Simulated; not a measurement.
**Run report: Ge, geometry relaxation**

The run: geometry relaxation of Ge (P6₃/mmc, 4 atoms in the cell). Method and program: DFT r2SCAN, scalar-relativistic, plane waves, PAW, no spin polarisation.

The structure derives from a Materials Project entry. Figures and captions count atoms from 1; the log counts them from 0 in places.

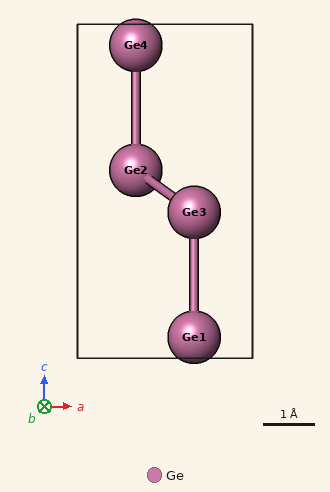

The input geometry (ball-and-stick view of the cell of the calculation, along the b axis; atoms are numbered from 1 in the order of the input).

## Results in brief

| quantity | value |
| --- | --- |
| outcome | converged |
| space group (tolerance 0.01 Å) | P6₃/mmc (194) |
| electrons treated | 56 |
| free energy | −17211.5570 eV |
| Fermi energy | 8.501 eV |
| gap on the k-point mesh | 0.10 eV |
| pressure | 0.00 GPa |
| final volume | 91.28 Å³ |
| largest force (length of the vector) at the end | under 0.001 eV/Å |
| final cell | a = 3.996 Å, b = 3.996 Å, c = 6.603 Å, α = 90.00°, β = 90.00°, γ = 120.00° |
| hardware | 2 threads of Intel Xeon @ 2.50GHz (Skylake/Cascade Lake), 189 GiB of memory available, shared host |
| wall time | 72 s (CPU time 2.2 min) |
| peak memory | 0.73 GiB |

## Input file
```yaml
crystal:
  lattice:
    - [3.9956486072, 0.0, 0.0]
    - [-1.9978243036, 3.4603331984, 0.0]
    - [0.0, 0.0, 6.6027111377]
  atoms:
    - { symbol: Ge, position: [0.6666666667, 0.3333333333, 0.0629814462] }
    - { symbol: Ge, position: [0.3333333333, 0.6666666667, 0.5629814462] }
    - { symbol: Ge, position: [0.6666666667, 0.3333333333, 0.4370185538] }
    - { symbol: Ge, position: [0.3333333333, 0.6666666667, 0.9370185538] }
basis:
  ecutwfc: 500
kpoints:
  mp_grid: { grid: [12, 12, 6] }
hamiltonian:
  xc: r2scan
scf:
  occupations: { method: gaussian, width: 0.01 }
output:
  forces: true
  stress: true
  eigenvalues: true
relax:
  adjacent_minimum: "off"
  f_tol: 0.001
  max_steps: 60
  cell: { stress_tol: 0.01 }
```

Command:
```bash
dft run input.yaml --threads 2 --pin off --max-ram 5120MiB --backend cpu --events-out ev --progress --plain --runs-dir out
```

## What the program printed
```
Engine: dft, x86_64-unknown-linux-gnu
Pseudopotentials: kind: paw
Pseudopotential: Ge, paw, valence charge 14, recommended cutoff 500 eV (meta_gga), Ge.paw
Functional definition: r2SCAN
  parameter k0 = 0.174
  parameter k1 = 0.065
  parameter a1 = 4.9479
  exchange = r2scan_x(k0 = k0, k1 = k1, a1 = a1)
  correlation = r2scan_c
Crystal: 4 atoms, lattice volume = 91.291 Å³
Basis set: ecut = 500 eV, 2311 PW (Γ), exchange–correlation on 120×120×200 points (64 copies of the dense FFT grid, shifted against one another)
Bands: 34, of which v1, the nominal top of the filled ones, is band 28 counted from 1 (27 counted from 0)
Symmetry: 24 space group operations
Space group: P63/mmc (ITA 194), of the structure as read, at distance tolerance 4.5e-5 Å
k-points: 76 of 864
Non-local potential: Ge, projectors of the file, l = 0: 2, l = 1: 2, l = 2: 3, l = 3: 1
PAW form: soft (Blöchl's): semilocal exchange-correlation on the pseudo side does not see the compensation charge
PAW frozen core: Ge, regenerated for the run's functional (the file was generated under x = pbe(κ = 0.804, μ = 0.2195149727645171), c = pbe(β = 0.06672455060314922))
PAW one-centre angular grid: Ge, 590 points (default); XC on 160 Gauss nodes
Initial density: superposition of atomic densities (neutral atoms: chi_scale 0, normalization atom), corrected by the library's trained network
Initial wavefunctions: pseudopotential atomic-orbital guess
Functional: x = r2scan, c = r2scan; τ floored in thin density (d = 2e-4 eV/Å³)
SCF iter   1: F=—  HF=-17211.537908 eV  |F-HF|=—  |Δ(HF+E_count)|=         —  Δρ=6.45e-3  dr2=1.27e-2  dr2_τ=8.89e-3  ethr=1.77e-3  ⟨swp⟩=6.6  Hψ=9783  notcnv=0
preconditioner: auto → Resta (q_TF=auto, 2.515 Å⁻¹)  ε∞=2.5  [insulator: Δε(μ)=0.065 eV  Ē_g=23.519 eV  σ=0.010 eV  W_gap=1.00  n_scr=22 (ndim 8)  ℏωp=29.1 eV  f_vac=0.072  D(μ)=0.00/eV (n_scr^D=0)  ε∞_Penn≈2.5]
SCF iter   2: F=—  HF=-17211.556808 eV  |F-HF|=—  |Δ(HF+E_count)|=   1.89e-2  Δρ=1.69e-3  dr2=1.09e-3  dr2_τ=4.94e-5  ethr=2.27e-5  ⟨swp⟩=3.0  Hψ=5972  notcnv=0  defer=109
SCF iter   3: F=—  HF=-17211.556919 eV  |F-HF|=—  |Δ(HF+E_count)|=   1.11e-4  Δρ=1.20e-3  dr2=4.72e-4  dr2_τ=5.02e-6  ethr=1.94e-6  ⟨swp⟩=2.0  Hψ=4891  notcnv=0  defer=109
SCF iter   4: F=—  HF=-17211.557008 eV  |F-HF|=—  |Δ(HF+E_count)|=   8.92e-5  Δρ=4.62e-5  dr2=1.43e-6  dr2_τ=8.01e-8  ethr=8.44e-7  ⟨swp⟩=2.0  Hψ=3352  notcnv=0  defer=109
SCF iter   5: F=—  HF=-17211.557005 eV  |F-HF|=—  |Δ(HF+E_count)|=   2.60e-6  Δρ=1.80e-5  dr2=2.53e-7  dr2_τ=4.12e-9  ethr=2.56e-9  ⟨swp⟩=2.0  Hψ=4603  notcnv=0  defer=109
SCF iter   6: F=-17211.557006 eV  HF=-17211.557006 eV  |F-HF|=8.00e-11  |Δ(HF+E_count)|=   1.73e-7  Δρ=2.27e-6  dr2=5.58e-9  dr2_τ=3.11e-10  ethr=1.79e-10  ⟨swp⟩=8.8  Hψ=9180  notcnv=0
SCF 1 converged in 6 iterations: F = -17211.557006 eV  dr2 = 5.58e-9
  greatest PAW one-centre occupation: 0.998 electrons in one spin orbital (limit 2), on the Ge atom at site 3 (counted from 0), in its partial waves of l = 2
relax step   1: F+E_penalty+E_count = -17211.55700566 eV  Δ(F+E_penalty+E_count) = +0.000e0 eV  max|allowed force component| = 1.292e-3 eV/Å  Δτ_max = 0.0000 Å  P = -0.005 GPa  Ω = 91.291 Å³  (6 SCF iters, dr2 threshold 1.00e-7 eV, accepted)
Crystal: 4 atoms, lattice volume = 91.285 Å³
Initial density: handed on by an earlier stage of this run
Initial wavefunctions: those handed on with the density
iter 1 solved again at ethr=5.27e-11 eV; its pass at ethr=3.10e-3 eV (dr2=2.95e-8 eV) is discarded
SCF iter   1: F=—  HF=-17211.557008 eV  |F-HF|=—  |Δ(HF+E_count)|=         —  Δρ=7.46e-6  dr2=2.41e-8  dr2_τ=8.75e-8  ethr=5.27e-11  ⟨swp⟩=3.0  Hψ=14107  notcnv=0
preconditioner: auto → Resta (q_TF=auto, 2.515 Å⁻¹)  ε∞=2.5  [insulator: Δε(μ)=0.097 eV  Ē_g=23.373 eV  σ=0.010 eV  W_gap=1.00  n_scr=22 (ndim 8)  ℏωp=29.1 eV  f_vac=0.073  D(μ)=0.00/eV (n_scr^D=0)  ε∞_Penn≈2.5]
SCF iter   2: F=—  HF=-17211.557008 eV  |F-HF|=—  |Δ(HF+E_count)|=   1.68e-7  Δρ=4.58e-6  dr2=1.08e-8  dr2_τ=7.04e-11  ethr=4.30e-11  ⟨swp⟩=2.9  Hψ=4753  notcnv=0
SCF iter   3: F=—  HF=-17211.557008 eV  |F-HF|=—  |Δ(HF+E_count)|=   2.40e-9  Δρ=5.51e-7  dr2=4.05e-10  dr2_τ=1.06e-11  ethr=1.93e-11  ⟨swp⟩=2.0  Hψ=3161  notcnv=0
SCF iter   4: F=-17211.557008 eV  HF=-17211.557008 eV  |F-HF|=2.55e-11  |Δ(HF+E_count)|=  8.37e-11  Δρ=2.96e-7  dr2=5.75e-11  dr2_τ=5.62e-13  ethr=1.00e-12  ⟨swp⟩=4.0  Hψ=9273  notcnv=0
SCF 2 converged in 4 iterations: F = -17211.557008 eV  dr2 = 5.75e-11
relax step   2: F+E_penalty+E_count = -17211.55700778 eV  Δ(F+E_penalty+E_count) = -2.117e-6 eV  max|allowed force component| = 1.075e-4 eV/Å  Δτ_max = 0.0001 Å  P = -0.001 GPa  Ω = 91.285 Å³  energy of the carried Pulay correction = +1.877e-6 eV  (4 SCF iters, dr2 threshold 1.04e-10 eV, accepted)
Initial wavefunctions: pseudopotential atomic-orbital guess (no wavefunctions were taken with the density)
iter 1 solved again at ethr=2.41e-7 eV; its pass at ethr=3.10e-3 eV (dr2=1.35e-4 eV) is discarded
SCF iter   1: F=—  HF=-17211.557007 eV  |F-HF|=—  |Δ(HF+E_count)|=         —  Δρ=1.44e-6  dr2=6.59e-10  dr2_τ=2.02e-11  ethr=2.41e-7  ⟨swp⟩=3.0  Hψ=15585  notcnv=0
eigensolver tolerance schedule: the retry pair's looser diagonalisation over-reported the residual by 205103.17 of it (diagonalisation noise at an unbounded share of the residual, at the tolerance the schedule requests for it); recorded, not acted on — ethr = c·dr2/N_el stays at c = 1.0e-1
SCF iter   2: F=—  HF=-17211.557007 eV  |F-HF|=—  |Δ(HF+E_count)|=   3.91e-7  Δρ=1.01e-6  dr2=4.05e-10  dr2_τ=1.94e-11  ethr=1.18e-12  ⟨swp⟩=3.0  Hψ=6842  notcnv=0
SCF iter   3: F=—  HF=-17211.557007 eV  |F-HF|=—  |Δ(HF+E_count)|=  5.02e-10  Δρ=5.68e-7  dr2=1.24e-10  dr2_τ=4.15e-12  ethr=1.00e-12  ⟨swp⟩=2.0  Hψ=4104  notcnv=0
SCF iter   4: F=—  HF=-17211.557007 eV  |F-HF|=—  |Δ(HF+E_count)|=  1.53e-10  Δρ=1.05e-7  dr2=4.33e-12  dr2_τ=9.98e-14  ethr=1.00e-12  ⟨swp⟩=2.0  Hψ=4104  notcnv=0
SCF iter   5: F=-17211.557007 eV  HF=-17211.557007 eV  |F-HF|=3.64e-12  |Δ(HF+E_count)|=  7.28e-12  Δρ=7.32e-9  dr2=4.99e-14  dr2_τ=6.73e-16  ethr=1.00e-12  ⟨swp⟩=5.0  Hψ=9677  notcnv=0
SCF 3 converged in 5 iterations: F = -17211.557007 eV  dr2 = 4.99e-14
relax step   3: F+E_penalty+E_count = -17211.55700675 eV  Δ(F+E_penalty+E_count) = +1.031e-6 eV  max|allowed force component| = 1.092e-4 eV/Å  Δτ_max = 0.0000 Å  P = -0.001 GPa  Ω = 91.285 Å³  stress off target by 1.71e-3 GPa  SCF on the basis re-selected at this cell (its energy is not comparable with the rows above)  (5 SCF iters)
```

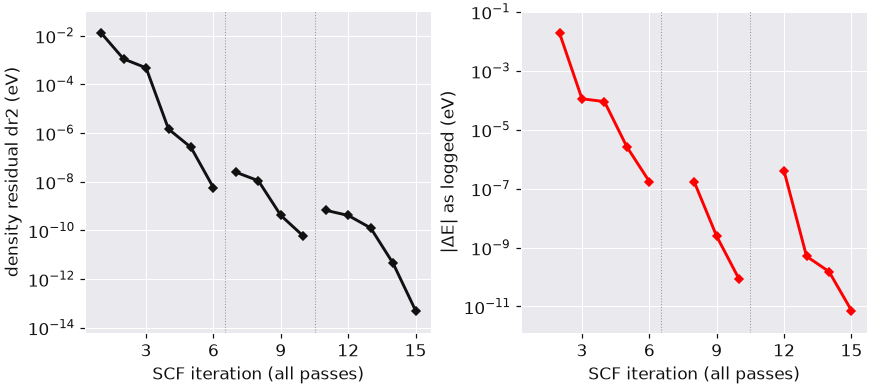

Convergence of the self-consistent field: density residual dr2 and size of the energy change against the SCF iteration. The dotted lines part the SCF passes of the relaxation: geometry steps, rejected trials and re-solves on a re-selected basis. The passes take 6, 4 and 5 iterations.

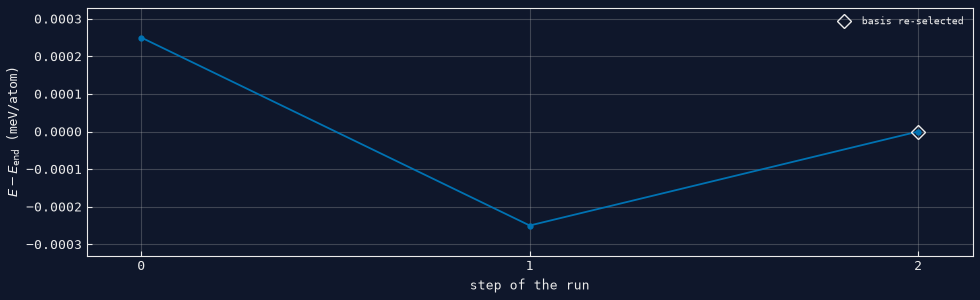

Progress of the relaxation, step by step (the first geometry is step 0 here and step 1 in the log). No atom moves by more than 0.005 Å. The lattice vectors keep their values. The space group stays P6_3/mmc (No. 194). Over 1 geometry step the energy falls by next to nothing (0.0 meV per atom). Largest force component: 0.0013 eV/Å at the start, 0.00011 eV/Å at the end. The pressure goes from −0.01 to 0.00 GPa. A last SCF at the same geometry on a re-selected plane-wave basis shifts the energy by +0.0 meV per atom. (Atoms are counted from 1 in the order of the input.)

```
basis re-selected at this cell: Δ(F+E_penalty+E_count) = +1.031e-6 eV, ΔP = -0.000 GPa vs the last step (what re-selecting the basis moved, of the pressure what is left beyond the Pulay correction that the steps carried, after the strain that the cell walked since its last selection, with what the two solves' SCF thresholds leave and, on support functions, any second-order correction that the steps lacked; it is no measure of the basis error at this ecutwfc). This SCF's stress stands 1.71e-3 GPa from its target on what of the cell is left free (relax.cell.stress_tol is 1.00e-2 GPa) and its largest allowed force component is 1.09e-4 eV/Å (relax.f_tol is 1.00e-3 eV/Å): within both
SCF converged after 5 iterations
Free energy (F): -17211.557007 eV
Harris-Foulkes:  -17211.557007 eV  (|F-HF|=3.64e-12)
Internal energy: -17211.557007 eV  (E = F + TS)
E sigma→0 (E₀):  -17211.557007 eV
Fermi energy:    8.501299 eV
--- Per-component energies (eV) ---
  E_band       = -640.615733
  E_kinetic    = 444.009056
  E_local      = -9925.571507  (includes V_loc(G=0)·N_el)
  E_nonlocal   = 1680.100350
  E_hartree    = 4360.027273
  E_xc         = -276.359118
  E_vxc        = -271.555311  (∫ρ·V_xc dr)
  E_paw        = -8136.686650  (= ΣΔE_a)
  E_vpaw       = -1302.897363  (= ΣTr[D̂ρ^β])
  E_aug_tail   = 0.000066  (compensation charges beyond the density's cutoff)
  E_vtau       = 15.244418  (kinetic-family band-sum trace: ∫τ·v_τ [+ j·A + Jᵃ·Aᵃ] dr)
  E_ewald      = -5352.733415
  E_core_change = -4.343063  (= ΣΔE_core)
  E_smearing   = -0.000000  (= −TS)
  E_closure    = 0.000000  (closes the sum)
  Σ components = -17211.557007   (vs F -17211.557007, Δ=0.00e0)
--- Forces (eV/Å), atoms counted from 1 ---
  atom   1  Ge    -0.00000000     0.00000000     0.00010916
  atom   2  Ge    -0.00000000    -0.00000000     0.00010916
  atom   3  Ge     0.00000000     0.00000000    -0.00010916
  atom   4  Ge     0.00000000    -0.00000000    -0.00010916
  max |Σ_I F_I| component: 2.31e-17 eV/Å
--- Stress (GPa, compression-positive) ---
       -0.001710       0.000000       0.000000
        0.000000      -0.001710       0.000000
        0.000000       0.000000       0.001683
  P = ⅓ Tr σ = -0.0006 GPa (-0.006 kbar)
--- Band table (eV; the first three rows and the last of 76) ---
  k-point 0: bands = ["-17.1714", "-17.1714", "-17.1311", "-17.1309", "-17.1309", "-17.1182", "-17.1030", "-17.1030", "-17.0475", "-17.0475", "-16.9147", "-16.9147", "-16.9055", "-16.8897", "-16.8839", "-16.8839", "-16.8603", "-16.8603", "-16.8326", "-16.8326", "-4.9755", "-2.8373", "0.4509", "6.7749", "6.7749", "8.1535", "8.4522", "8.4522", "8.5497", "8.7304", "10.7620", "10.7620", "11.2632", "13.1624"]
  k-point 1: bands = ["-17.1694", "-17.1694", "-17.1355", "-17.1355", "-17.1300", "-17.1187", "-17.0979", "-17.0979", "-17.0513", "-17.0513", "-16.9120", "-16.9120", "-16.9048", "-16.8911", "-16.8854", "-16.8854", "-16.8584", "-16.8584", "-16.8344", "-16.8344", "-4.8880", "-3.1146", "0.9063", "6.6924", "6.8523", "6.8523", "8.2671", "8.2671", "8.6404", "9.8288", "10.9499", "10.9499", "11.3844", "12.9621"]
  k-point 2: bands = ["-17.1636", "-17.1636", "-17.1450", "-17.1450", "-17.1269", "-17.1204", "-17.0869", "-17.0869", "-17.0611", "-17.0611", "-16.9052", "-16.9052", "-16.9026", "-16.8947", "-16.8900", "-16.8900", "-16.8533", "-16.8533", "-16.8394", "-16.8394", "-4.6287", "-3.6703", "1.9918", "4.9945", "7.0780", "7.0780", "7.8606", "7.8606", "8.9077", "9.8130", "11.3878", "11.3878", "12.4871", "12.4871"]
  k-point 75: bands = ["-17.1872", "-17.1872", "-17.1635", "-17.1635", "-17.0949", "-17.0949", "-17.0245", "-17.0245", "-16.9990", "-16.9990", "-16.9821", "-16.9821", "-16.9434", "-16.9434", "-16.9122", "-16.9122", "-16.8368", "-16.8368", "-16.8083", "-16.8083", "-1.7146", "-1.7146", "-0.1123", "-0.1123", "3.8894", "3.8894", "6.1890", "6.1890", "9.8594", "9.8594", "12.7556", "12.7556", "14.5479", "14.5479"]
--- Relaxed structure (2 steps of the walk, 2 accepted, 1 SCFs on fresh bases) ---
  F+E_penalty+E_count = -17211.55700675 eV   max|allowed force component| = 1.092e-4 eV/Å   (the final SCF, on the basis selected at the relaxed cell)
  cell:  # Å, volume = 91.2850 Å³
    - [3.9955762330444524, 0.0, 0.0]
    - [-1.9977881165222262, 3.4602705205738284, 0.0]
    - [0.0, 0.0, 6.60252182833994]
  atoms:
    - { symbol: Ge, position: [0.6666666666666665, 0.33333333333333326, 0.06297193866861647] }
    - { symbol: Ge, position: [0.33333333333333326, 0.6666666666666665, 0.5629719386686165] }
    - { symbol: Ge, position: [0.6666666666666665, 0.33333333333333326, 0.4370280613313835] }
    - { symbol: Ge, position: [0.33333333333333326, 0.6666666666666665, 0.9370280613313836] }
```

## Trajectory as extended XYZ (Å, eV, eV/Å), 3 frames, from step=1 to step=3
```
4
Lattice="3.9956 0.0000 0.0000 -1.9978 3.4603 0.0000 0.0000 0.0000 6.6027" Properties=species:S:1:pos:R:3:forces:R:3 step=1 energy=-17211.55701 pressure_GPa=-0.01
Ge    1.9978    1.1534    0.4158    0.0000   0.0000  -0.0013
Ge    0.0000    2.3069    3.7172    0.0000   0.0000  -0.0013
Ge    1.9978    1.1534    2.8855    0.0000   0.0000   0.0013
Ge    0.0000    2.3069    6.1869    0.0000   0.0000   0.0013
4
Lattice="3.9956 0.0000 0.0000 -1.9978 3.4603 0.0000 0.0000 0.0000 6.6025" Properties=species:S:1:pos:R:3:forces:R:3 step=2 energy=-17211.55701 pressure_GPa=-0.00
Ge    1.9978    1.1534    0.4158    0.0000   0.0000   0.0001
Ge    0.0000    2.3068    3.7170    0.0000   0.0000   0.0001
Ge    1.9978    1.1534    2.8855    0.0000   0.0000  -0.0001
Ge    0.0000    2.3068    6.1867    0.0000   0.0000  -0.0001
4
Lattice="3.9956 0.0000 0.0000 -1.9978 3.4603 0.0000 0.0000 0.0000 6.6025" Properties=species:S:1:pos:R:3:forces:R:3 step=3 energy=-17211.55701 pressure_GPa=-0.00
Ge    1.9978    1.1534    0.4158    0.0000   0.0000   0.0001
Ge    0.0000    2.3068    3.7170    0.0000   0.0000   0.0001
Ge    1.9978    1.1534    2.8855    0.0000   0.0000  -0.0001
Ge    0.0000    2.3068    6.1867    0.0000   0.0000  -0.0001
```

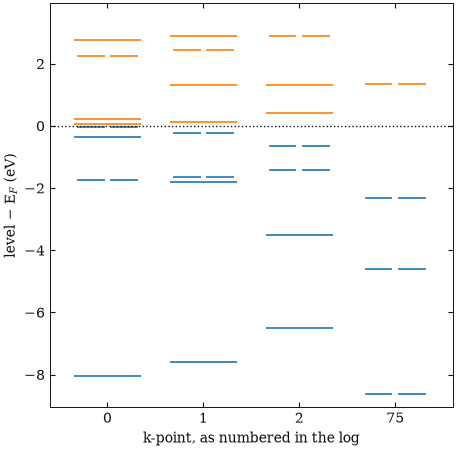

Kohn–Sham levels near the Fermi level (dotted) at the few k-points that the log prints; levels within 0.02 eV of each other stand side by side. Among these points the highest filled and lowest empty levels are 0.10 eV apart, which is the gap on the mesh.
